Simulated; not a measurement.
# H_i (bond centre, by O) (0) in a 80-atom cell of Al2O3 (R-3c)

Wanted: the geometry of H_i (bond centre, by O) at charge 0 in Al2O3 (R-3c), and the states that it brings. We take a cell of 80 host atoms with 1 H put in.

Method: plane-wave PAW DFT, PBEsol; relaxation and single points of a defect supercell.

## (1) The structure

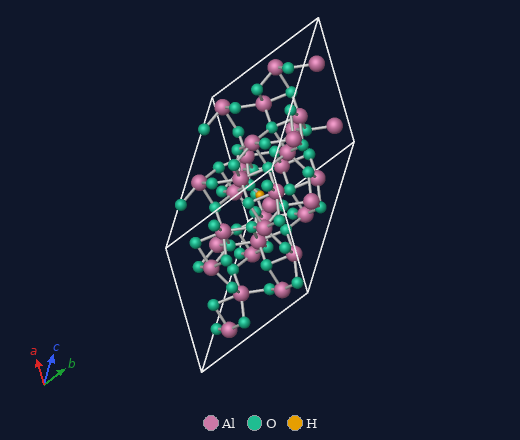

The starting structure, seen from a free direction (aluminium pink, oxygen teal, hydrogen orange). Some periodic images of atoms are drawn too.

The cell holds 81 atoms: 32 Al, 48 O and 1 H. Cell: a = 10.280 Å, b = 10.280 Å, c = 10.280 Å, α = 55.3°, β = 55.3°, γ = 55.3°. It derives from Al2O3 (space group R-3c). Nearest the centre at fractional (0.526, 0.352, 0.449): H81 at 0.00 Å, Al2 at 0.93 Å, O49 at 0.93 Å, O18 at 2.13 Å, O47 at 2.19 Å, O26 at 2.24 Å, Al53 at 2.24 Å, O20 at 2.24 Å.

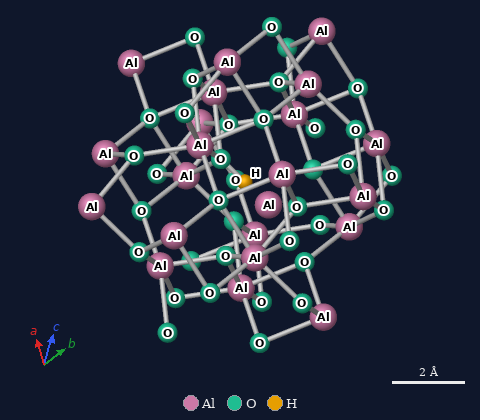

The atoms within 5 Å of the centre.

As a file:

```xyz
81
Lattice="4.7739 2.7562 8.6765 -4.7739 2.7562 8.6765 0.0000 -5.5124 8.6765" Properties=species:S:1:pos:R:3 pbc="T T T"
Al    0.0000    0.0000    8.4326
Al    0.0000    0.0000   11.0896
Al    0.0000    0.0000    1.9252
Al    0.0000    0.0000    4.5822
O     0.9268   -1.3781    5.4228
O     1.6569    0.1136    7.5920
O    -1.6569   -0.1136    5.4228
O     0.7301    1.4917    5.4228
O    -0.7301   -1.4917    7.5920
O    -0.9268    1.3781    7.5920
Al    0.0000   -2.7562   12.7708
Al    0.0000   -2.7562   15.4279
Al    0.0000   -2.7562    6.2634
Al    0.0000   -2.7562    8.9205
O     0.9268   -4.1343    9.7611
O     1.6569   -2.6426   11.9302
O    -1.6569   -2.8698    9.7611
O     0.7301   -1.2645    9.7611
O    -0.7301   -4.2479   11.9302
O    -0.9268   -1.3781   11.9302
Al   -2.3869    1.3781   12.7708
Al   -2.3869    1.3781   15.4279
Al   -2.3869    1.3781    6.2634
Al   -2.3869    1.3781    8.9205
O    -1.4601    0.0000    9.7611
O    -0.7301    1.4917   11.9302
O    -4.0438    1.2645    9.7611
O    -1.6569    2.8698    9.7611
O    -3.1170   -0.1136   11.9302
O    -3.3137    2.7562   11.9302
Al   -2.3869   -1.3781   17.1091
Al   -2.3869   -1.3781   19.7662
Al   -2.3869   -1.3781   10.6017
Al   -2.3869   -1.3781   13.2588
O    -1.4601   -2.7562   14.0994
O    -0.7301   -1.2645   16.2685
O    -4.0438   -1.4917   14.0994
O    -1.6569    0.1136   14.0994
O    -3.1170   -2.8698   16.2685
O    -3.3137    0.0000   16.2685
Al    2.3869    1.3781   12.7708
Al    2.3869    1.3781   15.4279
Al    2.3869    1.3781    6.2634
Al    2.3869    1.3781    8.9205
O     3.3137    0.0000    9.7611
O     4.0438    1.4917   11.9302
O     0.7301    1.2645    9.7611
O     3.1170    2.8698    9.7611
O     1.6569   -0.1136   11.9302
O     1.4601    2.7562   11.9302
Al    2.3869   -1.3781   17.1091
Al    2.3869   -1.3781   19.7662
Al    2.3869   -1.3781   10.6017
Al    2.3869   -1.3781   13.2588
O     3.3137   -2.7562   14.0994
O     4.0438   -1.2645   16.2685
O     0.7301   -1.4917   14.0994
O     3.1170    0.1136   14.0994
O     1.6569   -2.8698   16.2685
O     1.4601    0.0000   16.2685
Al    0.0000    2.7562   17.1091
Al    0.0000    2.7562   19.7662
Al    0.0000    2.7562   10.6017
Al    0.0000    2.7562   13.2588
O     0.9268    1.3781   14.0994
O     1.6569    2.8698   16.2685
O    -1.6569    2.6426   14.0994
O     0.7301    4.2479   14.0994
O    -0.7301    1.2645   16.2685
O    -0.9268    4.1343   16.2685
Al    0.0000    0.0000   21.4474
Al    0.0000    0.0000   24.1045
Al    0.0000    0.0000   14.9400
Al    0.0000    0.0000   17.5970
O     0.9268   -1.3781   18.4376
O     1.6569    0.1136   20.6068
O    -1.6569   -0.1136   18.4376
O     0.7301    1.4917   18.4376
O    -0.7301   -1.4917   20.6068
O    -0.9268    1.3781   20.6068
H     0.8281   -0.0562   11.5101
```

Screening for the image-charge correction: ε∞ = (3.30, 3.30, 3.26), ε0 = (9.72, 9.72, 11.81), computed on the host (DFPT, PBEsol).

The cell's shortest repeat is 9.5 Å.

The run is spin-polarised, with the moment locked to 1 μB.

## (2) Relaxation, PBEsol

The atoms start from small random displacements. Forces are taken at one point at (¼, ¼, ¼). The electron count is odd, so at least one spin is unpaired; this run locks the moment at 1 μB.

q0_M1.relax/input.yaml reads:

```yaml
crystal:
  lattice:
    - [2.38693371, 1.37809682, 4.33826903]
    - [-2.38693371, 1.37809682, 4.33826903]
    - [0.0, -2.75619364, 4.33826903]
  atoms:
    - { symbol: Al, position: [0.64792089, 0.64792089, 0.64792089] }
    - { symbol: Al, position: [0.85207911, 0.85207911, 0.85207911] }
    - { symbol: Al, position: [0.14792089, 0.14792089, 0.14792089] }
    - { symbol: Al, position: [0.35207911, 0.35207911, 0.35207911] }
    - { symbol: O, position: [0.44414023, 0.05585977, 0.75] }
    - { symbol: O, position: [0.94414023, 0.25, 0.55585977] }
    - { symbol: O, position: [0.05585977, 0.75, 0.44414023] }
    - { symbol: O, position: [0.75, 0.44414023, 0.05585977] }
    - { symbol: O, position: [0.25, 0.55585977, 0.94414023] }
    - { symbol: O, position: [0.55585977, 0.94414023, 0.25] }
  supercell: [2, 2, 2]
  defects:
    - { interstitial: { symbol: H, position: [0.525524, 0.35206, 0.448988] } }
basis:
  ecutwfc: 420
  xc_grid: 2
hamiltonian:
  xc: pbesol
kpoints:
  mp_grid: { grid: [1, 1, 1], shift: [0.25, 0.25, 0.25] }
magnetization:
  spin_polarized: true
  initial_magnetization: 1
  spin_locking: { lock_magnetization: hard }
scf:
  occupations: { method: fixed }
  max_iter: 80
output:
  forces: true
  charged_corrections: { epsilon: [3.3, 3.3, 3.26], static_epsilon: [9.72, 9.72, 11.81] }
relax:
  f_tol: 0.02
  max_steps: 80
  random_displacement: { seed: 7572 }
checkpoint:
  write: "../q0_M1.relax.run"
  compress: false
  write_wavefunctions: true
  write_every: 100000
```

Run with:

```
$ dft run input.yaml --threads 2 --pin off --max-ram 3768MiB --backend cpu --events-out ev --progress --plain --runs-dir out
```

Numbers of over 12 decimals in the logs are rounded to 6 here.

Output:

```text
[... repeated set-up lines and file paths are left out, and long positions are rounded to six places ...]
Engine: dft, aarch64-unknown-linux-gnu
Pseudopotentials: kind: paw
Pseudopotential: Al, paw, valence charge 3, recommended cutoff 420 eV (normal), Al.paw
Pseudopotential: O, paw, valence charge 6, recommended cutoff 420 eV (normal), O.paw
Pseudopotential: H, paw, valence charge 1, recommended cutoff 420 eV (normal), H.paw
Functional definition: PBEsol
  exchange = pbesol_x
  correlation = pbesol_c
Crystal: 81 atoms, lattice volume = 684.980 Å³
Basis set: ecut = 420 eV, 13367 PW (Γ), exchange–correlation on 144×144×144 points (8 copies of the dense FFT grid, shifted against one another)
Bands: 274, of which v1, the nominal top of the filled ones, is band 193 counted from 1 (192 counted from 0)
Symmetry: 1 space group operations
k-points: 1
Non-local potential: Al, projectors of the file, l = 0: 2, l = 1: 2, l = 2: 1
Non-local potential: O, projectors of the file, l = 0: 2, l = 1: 2, l = 2: 1
Non-local potential: H, projectors of the file, l = 0: 2, l = 1: 1
PAW form: soft (Blöchl's): semilocal exchange-correlation on the pseudo side does not see the compensation charge
PAW frozen core: Al, regenerated for the run's functional, and the local potential with it (the file was generated under x = pbe(κ = 0.804, μ = 0.219515), c = pbe(β = 0.066725))
PAW frozen core: O, regenerated for the run's functional, and the local potential with it (the file was generated under x = pbe(κ = 0.804, μ = 0.219515), c = pbe(β = 0.066725))
PAW one-centre angular grid: Al, 110 points (default); XC on 64 Gauss nodes
PAW one-centre angular grid: O, 110 points (default); XC on 64 Gauss nodes
PAW one-centre angular grid: H, 110 points (default); XC on 64 Gauss nodes
Initial density: superposition of atomic densities (chi_scale 0.1, normalization cell, long waves kept (reshape's long-wave potential 0.08 eV rms))
Starting moments: Σ|m| = 1 μB on 81 of 81 sites
Initial wavefunctions: pseudopotential atomic-orbital guess
Functional: x = pbesol(κ = 0.804, μ = 0.123457), c = pbesol(β = 0.046)
SCF iter   1: F=—  HF=-43856.537889 eV  |F-HF|=—  |Δ(HF+E_count)|=         —  Δρ=5.98e-2 (↑5.98e-2 ↓5.91e-2)  dr2=9.24e1  dr2_m=3.60e-1  M=1.000 μB ∫|m|=1.005 μB  β_m=0.30  ethr=3.10e-3  ⟨swp⟩=4.0  Hψ=1784  notcnv=0  defer=158
preconditioner: auto → Resta (q_TF=auto, 2.478 Å⁻¹)  ε∞=3.3  [insulator: Δε(μ)=1.274 eV  Ē_g=18.346 eV  n_scr=174 (ndim 8)  ℏωp=27.8 eV  f_vac=0.000  ε∞_Penn≈3.3]
spin=Collinear: Resta preconditioning applied to the charge; magnetization (m = ρ↑ − ρ↓) channel mixes plain (no charge-response kernel on spin).
SCF iter   2: F=—  HF=-43835.358791 eV  |F-HF|=—  |Δ(HF+E_count)|=    2.12e1  Δρ=2.99e-2 (↑2.99e-2 ↓2.94e-2)  dr2=2.30e1  dr2_m=1.51e-1  M=1.000 μB ∫|m|=1.008 μB  β_m=0.43  ethr=3.10e-3  ⟨swp⟩=2.0  Hψ=931  notcnv=0  defer=158
SCF iter   3: F=—  HF=-43829.109899 eV  |F-HF|=—  |Δ(HF+E_count)|=    6.25e0  Δρ=1.28e-2 (↑1.26e-2 ↓1.28e-2)  dr2=2.16e0  dr2_m=5.02e-3  M=1.000 μB ∫|m|=1.022 μB  β_m=0.68  ethr=3.10e-3  ⟨swp⟩=2.5  Hψ=785  notcnv=0  defer=158
SCF iter   4: F=—  HF=-43828.718223 eV  |F-HF|=—  |Δ(HF+E_count)|=   3.92e-1  Δρ=3.25e-3 (↑3.25e-3 ↓1.47e-3)  dr2=1.44e-1  dr2_m=1.01e-2  M=1.000 μB ∫|m|=1.047 μB  β_m=0.60  ethr=5.60e-4  ⟨swp⟩=2.5  Hψ=676  notcnv=0  defer=159
SCF iter   5: F=—  HF=-43828.700146 eV  |F-HF|=—  |Δ(HF+E_count)|=   1.81e-2  Δρ=6.63e-4 (↑6.63e-4 ↓6.49e-4)  dr2=6.86e-3  dr2_m=1.69e-5  M=1.000 μB ∫|m|=1.039 μB  β_m=0.65  ethr=3.74e-5  ⟨swp⟩=3.5  Hψ=1017  notcnv=0  defer=159
SCF iter   6: F=—  HF=-43828.703299 eV  |F-HF|=—  |Δ(HF+E_count)|=   3.15e-3  Δρ=2.97e-4 (↑2.97e-4 ↓2.61e-4)  dr2=1.40e-3  dr2_m=1.66e-5  M=1.000 μB ∫|m|=1.040 μB  β_m=0.73  ethr=1.78e-6  ⟨swp⟩=3.0  Hψ=862  notcnv=0  defer=159
SCF iter   7: F=—  HF=-43828.703979 eV  |F-HF|=—  |Δ(HF+E_count)|=   6.80e-4  Δρ=8.58e-5 (↑8.58e-5 ↓6.55e-5)  dr2=1.29e-4  dr2_m=3.51e-6  M=1.000 μB ∫|m|=1.040 μB  β_m=0.82  ethr=3.65e-7  ⟨swp⟩=2.0  Hψ=783  notcnv=0  defer=159
SCF iter   8: F=—  HF=-43828.704028 eV  |F-HF|=—  |Δ(HF+E_count)|=   4.91e-5  Δρ=3.80e-5 (↑3.80e-5 ↓3.75e-5)  dr2=3.07e-5  dr2_m=8.09e-9  M=1.000 μB ∫|m|=1.040 μB  β_m=0.74  ethr=3.35e-8  ⟨swp⟩=2.0  Hψ=779  notcnv=0  defer=159
SCF iter   9: F=-43828.704025 eV  HF=-43828.704025 eV  |F-HF|=8.90e-7  |Δ(HF+E_count)|=   2.55e-6  Δρ=1.10e-5 (↑1.10e-5 ↓1.07e-5)  dr2=2.71e-6  dr2_m=5.72e-9  M=1.000 μB ∫|m|=1.040 μB  ethr=2.60e-9  ⟨swp⟩=4.0  Hψ=1567  notcnv=0
SCF 1 converged in 9 iterations: F = -43828.704025 eV  dr2 = 2.71e-6
  greatest PAW one-centre occupation: 0.899 electrons in one spin orbital (limit 2), on the O atom at site 48 (counted from 0), in its partial waves of l = 0
relax step   1: F+E_penalty+E_count = -43828.70402457 eV  Δ(F+E_penalty+E_count) = +0.000e0 eV  max|allowed force component| = 3.495e1 eV/Å  Δτ_max = 0.0000 Å  (9 SCF iters, dr2 threshold 1.00e-5 eV, accepted)
[... the SCF cycles and remarks between the steps are left out from here to the last step ...]
relax step   2: F+E_penalty+E_count = -43836.29107986 eV  Δ(F+E_penalty+E_count) = -7.587e0 eV  max|allowed force component| = 1.574e1 eV/Å  Δτ_max = 0.1255 Å  (6 SCF iters, dr2 threshold 1.00e-4 eV, accepted)
relax step   3: F+E_penalty+E_count = -43838.96926428 eV  Δ(F+E_penalty+E_count) = -2.678e0 eV  max|allowed force component| = 1.003e1 eV/Å  Δτ_max = 0.2000 Å  (6 SCF iters, dr2 threshold 1.00e-4 eV, accepted)
relax step   4: F+E_penalty+E_count = -43840.83904420 eV  Δ(F+E_penalty+E_count) = -1.870e0 eV  max|allowed force component| = 2.356e0 eV/Å  Δτ_max = 0.1927 Å  (6 SCF iters, dr2 threshold 1.00e-4 eV, accepted)
relax step   5: F+E_penalty+E_count = -43841.40402927 eV  Δ(F+E_penalty+E_count) = -5.650e-1 eV  max|allowed force component| = 6.885e-1 eV/Å  Δτ_max = 0.2000 Å  (5 SCF iters, dr2 threshold 1.00e-4 eV, accepted)
relax step   6: F+E_penalty+E_count = -43841.55671600 eV  Δ(F+E_penalty+E_count) = -1.527e-1 eV  max|allowed force component| = 6.607e-1 eV/Å  Δτ_max = 0.2000 Å  (6 SCF iters, dr2 threshold 2.96e-5 eV, accepted)
relax step   7: F+E_penalty+E_count = -43841.70209793 eV  Δ(F+E_penalty+E_count) = -1.454e-1 eV  max|allowed force component| = 7.694e-1 eV/Å  Δτ_max = 0.1953 Å  (6 SCF iters, dr2 threshold 3.73e-5 eV, accepted)
relax step   8: F+E_penalty+E_count = -43841.85843069 eV  Δ(F+E_penalty+E_count) = -1.563e-1 eV  max|allowed force component| = 8.365e-1 eV/Å  Δτ_max = 0.1953 Å  (5 SCF iters, dr2 threshold 1.00e-4 eV, accepted)
relax step   9: F+E_penalty+E_count = -43842.07300932 eV  Δ(F+E_penalty+E_count) = -2.146e-1 eV  max|allowed force component| = 7.984e-1 eV/Å  Δτ_max = 0.1954 Å  (5 SCF iters, dr2 threshold 1.00e-4 eV, accepted)
relax step  10: F+E_penalty+E_count = -43842.28845633 eV  Δ(F+E_penalty+E_count) = -2.154e-1 eV  max|allowed force component| = 7.799e-1 eV/Å  Δτ_max = 0.1972 Å  (5 SCF iters, dr2 threshold 1.00e-4 eV, accepted)
relax step  11: F+E_penalty+E_count = -43842.54282891 eV  Δ(F+E_penalty+E_count) = -2.544e-1 eV  max|allowed force component| = 3.935e-1 eV/Å  Δτ_max = 0.1951 Å  (5 SCF iters, dr2 threshold 1.00e-4 eV, accepted)
relax step  12: F+E_penalty+E_count = -43842.68485209 eV  Δ(F+E_penalty+E_count) = -1.420e-1 eV  max|allowed force component| = 1.385e-1 eV/Å  Δτ_max = 0.2000 Å  (6 SCF iters, dr2 threshold 3.94e-5 eV, accepted)
relax step  13: F+E_penalty+E_count = -43842.69923550 eV  Δ(F+E_penalty+E_count) = -1.438e-2 eV  max|allowed force component| = 1.126e-2 eV/Å  Δτ_max = 0.0861 Å  (6 SCF iters, dr2 threshold 2.38e-6 eV, accepted)
iter 1 solved again at ethr=8.03e-11 eV; its pass at ethr=3.10e-3 eV (dr2=3.09e-7 eV) is discarded
SCF iter   1: F=—  HF=-43842.699236 eV  |F-HF|=—  |Δ(HF+E_count)|=         —  Δρ=4.35e-6 (↑3.89e-6 ↓4.35e-6)  dr2=3.09e-7  dr2_m=1.23e-8  M=1.000 μB ∫|m|=1.058 μB  β_m=0.30  ethr=8.03e-11  ⟨swp⟩=1.0  Hψ=1246  notcnv=0  defer=154
iter 2 did not close the SCF: its close was put off for a magnetic moment that had not settled (scf_convergence_deferred on its scf_iter line)
SCF iter   2: F=-43842.699236 eV  HF=-43842.699236 eV  |F-HF|=1.42e-8  |Δ(HF+E_count)|=   3.60e-8  Δρ=2.43e-6 (↑1.92e-6 ↓2.43e-6)  dr2=8.83e-8  dr2_m=7.30e-9  M=1.000 μB ∫|m|=1.058 μB  β_m=0.44  ethr=2.60e-11  ⟨swp⟩=2.0  Hψ=1428  notcnv=0
iter 3 did not close the SCF: its close was put off for a magnetic moment that had not settled (scf_convergence_deferred on its scf_iter line)
SCF iter   3: F=-43842.699236 eV  HF=-43842.699236 eV  |F-HF|=1.93e-9  |Δ(HF+E_count)|=   9.50e-9  Δρ=1.04e-6 (↑7.59e-7 ↓1.04e-6)  dr2=1.67e-8  dr2_m=1.93e-9  M=1.000 μB ∫|m|=1.058 μB  β_m=0.69  ethr=2.29e-11  ⟨swp⟩=1.5  Hψ=1239  notcnv=0
SCF iter   4: F=-43842.699236 eV  HF=-43842.699236 eV  |F-HF|=1.02e-10  |Δ(HF+E_count)|=   6.23e-9  Δρ=1.54e-7 (↑1.40e-7 ↓1.54e-7)  dr2=3.49e-10  dr2_m=2.23e-11  M=1.000 μB ∫|m|=1.058 μB  ethr=4.34e-12  ⟨swp⟩=1.0  Hψ=1271  notcnv=0
SCF 14 converged in 4 iterations: F = -43842.699236 eV  dr2 = 3.49e-10
relax step  14: F+E_penalty+E_count = -43842.69923565 eV  Δ(F+E_penalty+E_count) = -1.491e-7 eV  max|allowed force component| = 1.128e-2 eV/Å  Δτ_max = 0.0000 Å  (4 SCF iters, accepted)
NSCF: frozen V_eff on 1 k-points
the band table was solved once a step of the walk had ended and its energy, with any forces and stress, was formed, with the checks that follow a solve (2794 applications of the Hamiltonian). They found nothing against the state; [...]
SCF converged after 4 iterations
Magnetization: 1.0000 μB (193.0000 up, 192.0000 down)
Absolute magnetization: 1.0587 μB (∫|ρ↑−ρ↓|, with the PAW one-centre terms)
Spin contamination: 0.0017 ħ² per cell (⟨S²⟩ above its minimum at these occupations)
Per-site moments (μB) at R_I (Å): [(4.457953293712752e-6, 0.767485), (0.0023687, 0.779075), (7.5153111682475e-5, 0.767442), [... 78 left out ...]
Free energy (F): -43842.699236 eV
Harris-Foulkes:  -43842.699236 eV  (|F-HF|=1.02e-10)
Internal energy: -43842.699236 eV  (E = F + TS)
E sigma→0 (E₀):  -43842.699236 eV
Fermi energy:    10.208137 (↑ 10.208137, ↓ 7.528303) eV
--- Per-component energies (eV) ---
  E_band       = 481.942746
  E_kinetic    = 9444.618651
  E_local      = -15793.309330  (includes V_loc(G=0)·N_el)
  E_nonlocal   = 2613.823895
  E_hartree    = 5818.215849
  E_xc         = -4856.742191
  E_vxc        = -5554.059177  (∫ρ·V_xc dr)
  E_paw        = -21895.329801  (= ΣΔE_a)
  E_vpaw       = -1865.682710  (= ΣTr[D̂ρ^β])
  E_aug_tail   = 0.120181  (compensation charges beyond the density's cutoff)
  E_ewald      = -19176.402759
  E_core_change = 2.306268  (= ΣΔE_core)
  E_smearing   = -0.000000  (= −TS)
  E_closure    = 0.000000  (closes the sum)
  Σ components = -43842.699236   (vs F -43842.699236, Δ=0.00e0)
--- Forces (eV/Å), atoms counted from 1 ---
  atom   1  Al    -0.00157583    -0.00432391     0.01127583
  atom   2  Al    -0.00189016    -0.00637348     0.00948121
  [... 15 atoms left out ...]
  atom  18  O      0.00209765    -0.00142638    -0.00174545
  [... 1 atom left out ...]
  atom  20  O     -0.00262667    -0.00586437     0.00484849
  [... 5 atoms left out ...]
  atom  26  O     -0.00026139     0.00465454    -0.00105112
  [... 14 atoms left out ...]
  atom  41  Al    -0.01025662    -0.00703511    -0.00051222
  [... 5 atoms left out ...]
  atom  47  O      0.00180758     0.00403452    -0.00351216
  [... 1 atom left out ...]
  atom  49  O      0.00427812     0.00010862    -0.00057060
  [... 3 atoms left out ...]
  atom  53  Al    -0.00601650     0.00492247     0.00032758
  atom  54  Al    -0.00764579     0.00563949    -0.00385904
  [... 26 atoms left out ...]
  atom  81  H     -0.01041559     0.00402711     0.00314482
  max |Σ_I F_I| component: 1.04e-5 eV/Å
--- Band table (eV) ---
  k-point 0 ↑: bands = ["-11.5093", "-10.9864", "-10.5213", "-10.5208", [... 266 left out ...] "20.6289", "20.6293", "20.7173", "20.7178"]
  k-point 0 ↓: bands = ["-11.4972", "-10.9747", "-10.5093", "-10.5088", [... 266 left out ...] "20.6366", "20.6573", "20.7243", "20.7248"]
--- Relaxed structure (14 steps of the walk, 14 accepted, 0 SCFs on fresh bases) ---
  F+E_penalty+E_count = -43842.69923565 eV   max|allowed force component| = 1.128e-2 eV/Å
  atoms:
    - { symbol: Al, position: [0.324584, 0.322098, 0.322856] }
    - { symbol: Al, position: [0.426587, 0.424105, 0.424823] }
    [... 15 atoms left out ...]
    - { symbol: O, position: [0.375722, 0.220064, 0.526722] }
    [... 1 atom left out ...]
    - { symbol: O, position: [0.273136, 0.467972, 0.627987] }
    [... 5 atoms left out ...]
    - { symbol: O, position: [0.470476, 0.627216, 0.271454] }
    [... 14 atoms left out ...]
    - { symbol: Al, position: [0.826331, 0.321532, 0.321673] }
    [... 5 atoms left out ...]
    - { symbol: O, position: [0.528419, 0.373243, 0.220868] }
    [... 1 atom left out ...]
    - { symbol: O, position: [0.629762, 0.270555, 0.468757] }
    [... 3 atoms left out ...]
    - { symbol: Al, position: [0.574868, 0.070890, 0.572521] }
    - { symbol: Al, position: [0.677591, 0.172153, 0.675295] }
    [... 26 atoms left out ...]
    - { symbol: H, position: [0.500933, 0.497162, 0.499063] }
```

The job ended after 6.1 min (2 threads of Arm Neoverse V2, shared host; peak memory 2.3 GiB).

(Part 1 of 2 ends here.)

[Logs are printed without paths, hosts, clocks, repeated set-up lines and the standing remarks that a program may print on its own settings, such as how far it seeks lower states.]

[Hosts, paths, dates, database ids (printed as entryN), source tags and the programs' standing remarks are cut or masked in the printed files.]

[A defect's name tells the site on which it was built; relaxed atoms can leave that site.]

[For some hosts the program warned that the k-mesh of the response run may be too coarse for force constants and the static dielectric constant; such warnings are not shown here.]
